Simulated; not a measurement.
**Ti: single-point calculation**

The run: single-point calculation of Ti (P1, 8 atoms in the cell). Method and program: DFT r2SCAN, scalar-relativistic, plane waves, PAW, no spin polarisation.

The structure derives from an entry of the Crystallography Open Database. It belongs to a series of runs on one base structure; here: all atoms moved at random (sigma 0.22 A a component), cell strained at random (sigma 0.03). Figures and captions count atoms from 1; the log counts them from 0 in places.

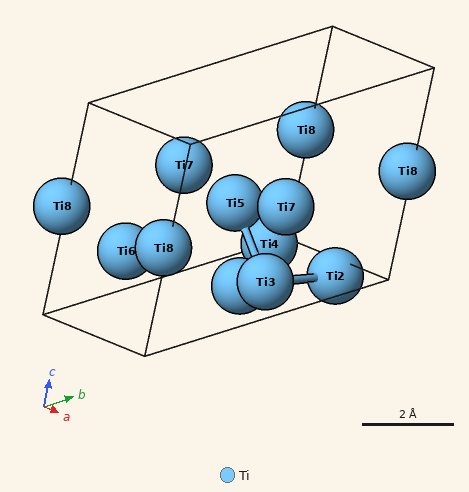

**Figure 1.** The input geometry (ball-and-stick view of the cell of the calculation, set on other vectors, seen slightly off an axis; atoms are numbered from 1 in the order of the input). An atom can appear more than once, as a periodic image.

## Key numbers

| quantity | value |
| --- | --- |
| outcome | converged |
| space group (tolerance 0.01 Å) | P1 (1) |
| electrons treated | 96 |
| free energy | −20027.2234 eV |
| Fermi energy | 13.152 eV |
| gap on the k-point mesh | none (metallic) |
| pressure | 13.66 GPa |
| largest force (length of the vector) | 6.954 eV/Å |
| hardware | 2 threads of Arm Neoverse V2, 24 GiB of memory available, shared host |
| wall time | 7.8 min (CPU time 16 min) |
| peak memory | 3.3 GiB |

## Input file
```yaml
crystal:
  lattice:
    - [-3.970471173, 4.1569968394, 0.1815012581]
    - [0.1219815304, 4.0974771117, -3.9433935671]
    - [-3.9699859744, -0.1810160595, -4.0024280962]
  atoms:
    - { symbol: Ti, position: [-0.0121871153, 0.3956874491, 0.5194429243] }
    - { symbol: Ti, position: [0.0537221738, 0.0316006864, 0.424969363] }
    - { symbol: Ti, position: [-0.1227463537, 0.4571879447, 0.1709100216] }
    - { symbol: Ti, position: [-0.0241780289, 0.104241267, -0.0650777687] }
    - { symbol: Ti, position: [0.535607633, 0.5276855616, 0.4532258141] }
    - { symbol: Ti, position: [0.6163979583, -0.0509453051, 0.4811904108] }
    - { symbol: Ti, position: [0.4692927079, 0.518607645, 0.0060428419] }
    - { symbol: Ti, position: [0.4840910249, 0.0159347514, 0.0092963929] }
basis:
  ecutwfc: 500
kpoints:
  mp_grid: { grid: [10, 10, 10] }
hamiltonian:
  xc: r2scan
scf:
  occupations: { method: gaussian, width: 0.15 }
output:
  forces: true
  stress: true
  eigenvalues: true
```

Launched with:
```bash
dft run input.yaml --threads 2 --pin off --max-ram 5120MiB --backend cpu --events-out ev --progress --plain --runs-dir out
```

## The program's output
```
Engine: dft, aarch64-unknown-linux-gnu
Pseudopotentials: kind: paw
Pseudopotential: Ti, paw, valence charge 12, recommended cutoff 500 eV (meta_gga), Ti.paw
Functional definition: r2SCAN
  parameter k0 = 0.174
  parameter k1 = 0.065
  parameter a1 = 4.9479
  exchange = r2scan_x(k0 = k0, k1 = k1, a1 = a1)
  correlation = r2scan_c
Crystal: 8 atoms, lattice volume = 138.006 Å³
Basis set: ecut = 500 eV, 3517 PW (Γ), exchange–correlation on 180×180×180 points (64 copies of the dense FFT grid, shifted against one another)
Bands: 58, of which v1, the nominal top of the filled ones, is band 48 counted from 1 (47 counted from 0)
Symmetry: 1 space group operations
Space group: P1 (ITA 1), of the structure as read, at distance tolerance 5.2e-5 Å
k-points: 504 of 1000 (time reversal used)
Non-local potential: Ti, projectors of the file, l = 0: 3, l = 1: 2, l = 2: 3, l = 3: 1
PAW form: soft (Blöchl's): semilocal exchange-correlation on the pseudo side does not see the compensation charge
PAW frozen core: Ti, regenerated for the run's functional (the file was generated under x = pbe(κ = 0.804, μ = 0.2195149727645171), c = pbe(β = 0.06672455060314922))
PAW one-centre angular grid: Ti, 590 points (default); XC on 160 Gauss nodes
Initial density: superposition of atomic densities (neutral atoms: chi_scale 0, normalization atom), corrected by the library's trained network
Initial wavefunctions: pseudopotential atomic-orbital guess
Functional: x = r2scan, c = r2scan; τ floored in thin density (d = 2e-4 eV/Å³)
SCF iter   1: F=—  HF=-20026.913537 eV  |F-HF|=—  |Δ(HF+E_count)|=         —  Δρ=2.36e-2  dr2=1.12e0  dr2_τ=2.10e-1  ethr=1.77e-3  ⟨swp⟩=6.9  Hψ=123745  notcnv=0
preconditioner: auto → Kerker (q_TF=auto, 2.568 Å⁻¹)  [metal: Δε(μ)=0.002 eV  Ē_g=2.701 eV  σ=0.150 eV  W_gap=0.01  n_scr=44 (ndim 8)  ℏωp=17.9 eV  f_vac=0.000  D(μ)=11.61/eV (n_scr^D=138)]
SCF iter   2: F=—  HF=-20027.259360 eV  |F-HF|=—  |Δ(HF+E_count)|=   3.46e-1  Δρ=1.90e-2  dr2=9.39e-1  dr2_τ=5.62e-2  ethr=1.17e-3  ⟨swp⟩=2.5  Hψ=58670  notcnv=0  defer=734
SCF iter   3: F=—  HF=-20027.219697 eV  |F-HF|=—  |Δ(HF+E_count)|=   3.97e-2  Δρ=7.99e-3  dr2=1.39e-1  dr2_τ=5.86e-3  ethr=9.79e-4  ⟨swp⟩=2.1  Hψ=37782  notcnv=0  defer=734
SCF iter   4: F=—  HF=-20027.218854 eV  |F-HF|=—  |Δ(HF+E_count)|=   8.42e-4  Δρ=3.65e-3  dr2=1.96e-2  dr2_τ=1.32e-3  ethr=1.45e-4  ⟨swp⟩=2.0  Hψ=32316  notcnv=0  defer=734
SCF iter   5: F=—  HF=-20027.222278 eV  |F-HF|=—  |Δ(HF+E_count)|=   3.42e-3  Δρ=2.51e-3  dr2=1.48e-2  dr2_τ=8.50e-4  ethr=2.04e-5  ⟨swp⟩=2.0  Hψ=36433  notcnv=0  defer=733
SCF iter   6: F=—  HF=-20027.222989 eV  |F-HF|=—  |Δ(HF+E_count)|=   7.11e-4  Δρ=8.49e-4  dr2=1.37e-3  dr2_τ=6.67e-5  ethr=1.54e-5  ⟨swp⟩=2.0  Hψ=33491  notcnv=0  defer=731
SCF iter   7: F=—  HF=-20027.223174 eV  |F-HF|=—  |Δ(HF+E_count)|=   1.85e-4  Δρ=5.00e-4  dr2=5.27e-4  dr2_τ=2.94e-5  ethr=1.43e-6  ⟨swp⟩=2.0  Hψ=36477  notcnv=0  defer=731
SCF iter   8: F=—  HF=-20027.223244 eV  |F-HF|=—  |Δ(HF+E_count)|=   6.94e-5  Δρ=1.90e-4  dr2=5.44e-5  dr2_τ=2.69e-6  ethr=5.49e-7  ⟨swp⟩=2.0  Hψ=36130  notcnv=0  defer=731
SCF iter   9: F=—  HF=-20027.223354 eV  |F-HF|=—  |Δ(HF+E_count)|=   1.11e-4  Δρ=1.58e-4  dr2=5.30e-5  dr2_τ=3.03e-6  ethr=5.66e-8  ⟨swp⟩=2.0  Hψ=37719  notcnv=0  defer=731
SCF iter  10: F=—  HF=-20027.223356 eV  |F-HF|=—  |Δ(HF+E_count)|=   1.99e-6  Δρ=5.64e-5  dr2=5.08e-6  dr2_τ=2.34e-7  ethr=5.53e-8  ⟨swp⟩=2.0  Hψ=35851  notcnv=0  defer=731
SCF iter  11: F=—  HF=-20027.223359 eV  |F-HF|=—  |Δ(HF+E_count)|=   2.33e-6  Δρ=5.72e-5  dr2=7.66e-6  dr2_τ=3.34e-7  ethr=5.29e-9  ⟨swp⟩=2.0  Hψ=37020  notcnv=0  defer=731
SCF iter  12: F=—  HF=-20027.223359 eV  |F-HF|=—  |Δ(HF+E_count)|=   5.25e-7  Δρ=4.06e-5  dr2=5.11e-6  dr2_τ=1.65e-7  ethr=5.29e-9  ⟨swp⟩=2.0  Hψ=36763  notcnv=0  defer=731
SCF iter  13: F=—  HF=-20027.223359 eV  |F-HF|=—  |Δ(HF+E_count)|=   7.31e-8  Δρ=2.12e-5  dr2=1.30e-6  dr2_τ=5.35e-8  ethr=5.29e-9  ⟨swp⟩=2.0  Hψ=33424  notcnv=0  defer=731
SCF iter  14: F=—  HF=-20027.223359 eV  |F-HF|=—  |Δ(HF+E_count)|=   1.67e-7  Δρ=1.40e-5  dr2=5.33e-7  dr2_τ=2.58e-8  ethr=1.35e-9  ⟨swp⟩=2.0  Hψ=36272  notcnv=0  defer=731
SCF iter  15: F=-20027.223359 eV  HF=-20027.223359 eV  |F-HF|=1.30e-8  |Δ(HF+E_count)|=   1.95e-9  Δρ=5.94e-6  dr2=7.54e-8  dr2_τ=3.34e-9  ethr=1.04e-10  ⟨swp⟩=9.6  Hψ=106752  notcnv=0
SCF 1 converged in 15 iterations: F = -20027.223359 eV  dr2 = 7.54e-8
  greatest PAW one-centre occupation: 1.005 electrons in one spin orbital (limit 2), on the Ti atom at site 2 (counted from 0), in its partial waves of l = 1
```

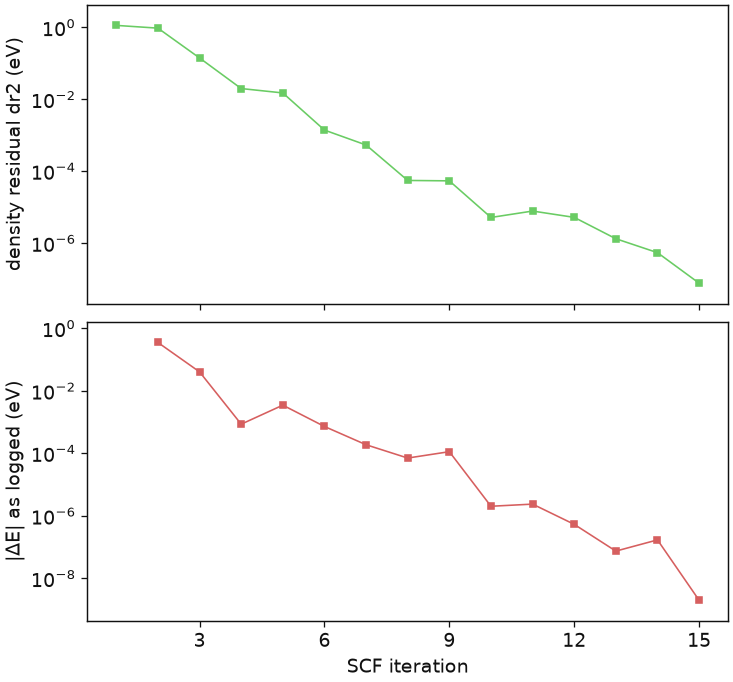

**Figure 2.** Convergence of the self-consistent field: density residual dr2 and size of the energy change against the SCF iteration. The residual falls almost steadily, with no more than small rises.

```
SCF converged after 15 iterations
Free energy (F): -20027.223359 eV
Harris-Foulkes:  -20027.223359 eV  (|F-HF|=1.30e-8)
Internal energy: -20027.090248 eV  (E = F + TS)
E sigma→0 (E₀):  -20027.156804 eV
Entropy (-TS):   -0.133111 eV (-16.639 meV/atom)
Fermi energy:    13.152475 eV
--- Per-component energies (eV) ---
  E_band       = -1358.944424
  E_kinetic    = 2219.835437
  E_local      = -7655.668469  (includes V_loc(G=0)·N_el)
  E_nonlocal   = 78.532059
  E_hartree    = 3231.445107
  E_xc         = -747.860426
  E_vxc        = -1071.612444  (∫ρ·V_xc dr)
  E_paw        = -8470.177372  (= ΣΔE_a)
  E_vpaw       = -1467.935647  (= ΣTr[D̂ρ^β])
  E_aug_tail   = 0.000757  (compensation charges beyond the density's cutoff)
  E_vtau       = 75.026649  (kinetic-family band-sum trace: ∫τ·v_τ [+ j·A + Jᵃ·Aᵃ] dr)
  E_ewald      = -8681.169683
  E_core_change = -2.027657  (= ΣΔE_core)
  E_smearing   = -0.133111  (= −TS)
  E_closure    = -0.000000  (closes the sum)
  Σ components = -20027.223359   (vs F -20027.223359, Δ=0.00e0)
--- Forces (eV/Å), atoms counted from 1 ---
  atom   1  Ti    -2.69898471     4.46851062    -3.39126490
  atom   2  Ti    -4.31022245    -3.92388174     3.01955550
  atom   3  Ti     4.23386310     4.92954891     2.47770005
  atom   4  Ti    -2.10202088    -1.64024859     1.34665762
  atom   5  Ti     1.50458005    -4.34645963    -3.68083921
  atom   6  Ti     1.62151247    -0.19915122    -0.06939259
  atom   7  Ti     1.35621559    -0.52881837    -0.20962549
  atom   8  Ti     0.39504819     1.24040681     0.50727142
  max |Σ_I F_I| component: 9.32e-5 eV/Å
--- Stress (GPa, compression-positive) ---
       17.889742      -0.176323       0.527625
       -0.176323       8.830025      -2.316480
        0.527625      -2.316481      14.253162
  P = ⅓ Tr σ = 13.6576 GPa (136.576 kbar)
--- Band table (eV; the first three rows and the last of 504) ---
  k-point 0: bands = ["-46.0369", "-45.9155", "-45.8609", "-45.7506", "-45.6473", "-45.3733", "-44.9251", "-44.4328", "-22.7634", "-22.1671", "-21.7864", "-21.4885", "-21.3747", "-21.3541", "-21.2713", "-21.2035", "-21.1351", "-20.9925", "-20.9591", "-20.8931", "-20.8341", "-20.7648", "-20.6971", "-20.6219", "-20.4817", "-20.3932", "-20.1909", "-20.0616", "-19.6573", "-19.4779", "-19.1949", "-18.5725", "7.1022", "9.9583", "10.1199", "10.4219", "10.6125", "10.9033", "11.2081", "11.3313", "11.5507", "11.7905", "11.8915", "12.4889", "12.9369", "13.0175", "13.2600", "13.3771", "13.6189", "13.8409", "13.9359", "14.0496", "14.1240", "14.5715", "14.6397", "14.6934", "14.8325", "15.1611"]
  k-point 1: bands = ["-46.0341", "-45.9159", "-45.8618", "-45.7510", "-45.6479", "-45.3748", "-44.9245", "-44.4324", "-22.7624", "-22.1648", "-21.7838", "-21.4795", "-21.3729", "-21.3429", "-21.2684", "-21.2005", "-21.1406", "-20.9988", "-20.9582", "-20.8973", "-20.8363", "-20.7730", "-20.7062", "-20.6211", "-20.4871", "-20.3929", "-20.1896", "-20.0618", "-19.6546", "-19.4772", "-19.1969", "-18.5729", "7.1831", "9.9553", "10.1282", "10.4622", "10.6525", "10.9432", "11.1899", "11.3325", "11.5191", "11.8143", "11.9691", "12.5043", "12.7933", "13.0016", "13.2459", "13.3202", "13.5732", "13.7928", "13.9667", "14.0024", "14.1395", "14.3779", "14.5698", "14.7477", "14.8817", "15.1160"]
  k-point 2: bands = ["-46.0265", "-45.9171", "-45.8647", "-45.7521", "-45.6494", "-45.3787", "-44.9229", "-44.4312", "-22.7597", "-22.1588", "-21.7762", "-21.4556", "-21.3636", "-21.3182", "-21.2607", "-21.1972", "-21.1468", "-21.0130", "-20.9619", "-20.9092", "-20.8415", "-20.7941", "-20.7289", "-20.6205", "-20.5000", "-20.3922", "-20.1875", "-20.0630", "-19.6469", "-19.4754", "-19.2021", "-18.5738", "7.4209", "9.9175", "10.1788", "10.5574", "10.7505", "10.9848", "11.1412", "11.3210", "11.6157", "11.8468", "12.0972", "12.4814", "12.5636", "12.9248", "13.1269", "13.2454", "13.4493", "13.6665", "13.8419", "13.9873", "14.1544", "14.2053", "14.5009", "14.6826", "14.9168", "15.0082"]
  k-point 503: bands = ["-45.9822", "-45.9406", "-45.8737", "-45.7551", "-45.6549", "-45.3895", "-44.9198", "-44.4276", "-22.7512", "-22.1361", "-21.7542", "-21.3004", "-21.2713", "-21.2463", "-21.2034", "-21.1651", "-21.1247", "-21.0990", "-20.9902", "-20.9635", "-20.9383", "-20.8928", "-20.8233", "-20.6307", "-20.5263", "-20.3875", "-20.2111", "-20.0696", "-19.6333", "-19.4753", "-19.2138", "-18.5710", "9.0062", "9.2170", "10.1481", "10.6390", "10.8583", "11.2378", "11.3385", "11.5664", "11.8130", "11.8541", "12.1468", "12.2416", "12.4111", "12.7047", "12.8134", "13.0949", "13.2417", "13.3496", "13.5814", "13.8422", "13.9653", "14.0593", "14.3278", "14.6408", "14.8650", "14.9106"]
```

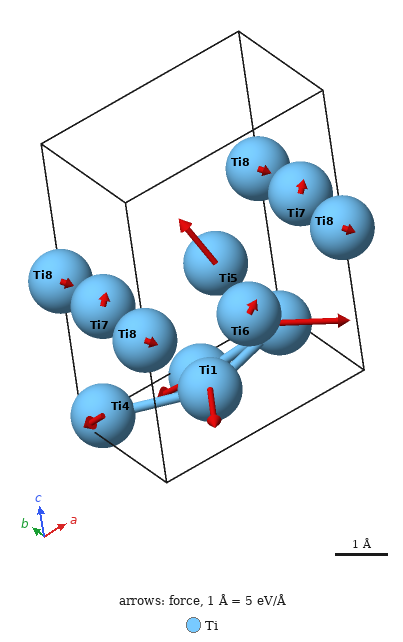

**Figure 3.** Forces on the atoms as red arrows (ball-and-stick view of the cell of the calculation, set on other vectors, seen slightly off an axis; atoms are numbered from 1 in the order of the input). The largest act on Ti3 (6.95 eV/Å); Ti2 (6.56 eV/Å); Ti1 (6.23 eV/Å); Ti5 (5.89 eV/Å), among others. The geometry is not a stationary point of this energy.

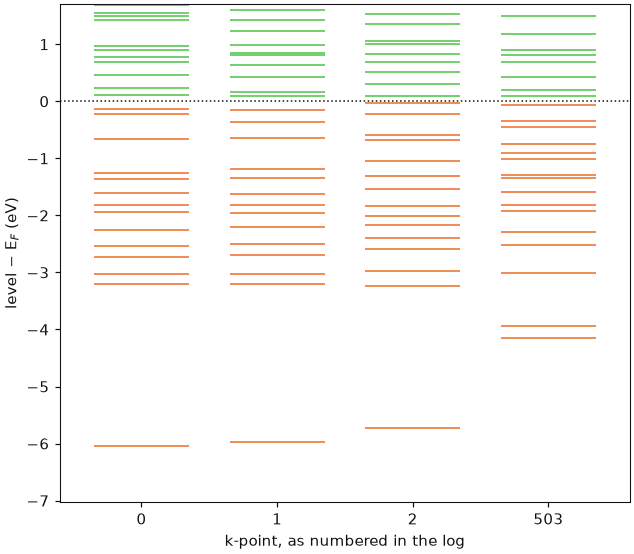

**Figure 4.** Kohn–Sham levels near the Fermi level (dotted) at the few k-points that the log prints; levels within 0.02 eV of each other stand side by side. The system is metallic on the full mesh.
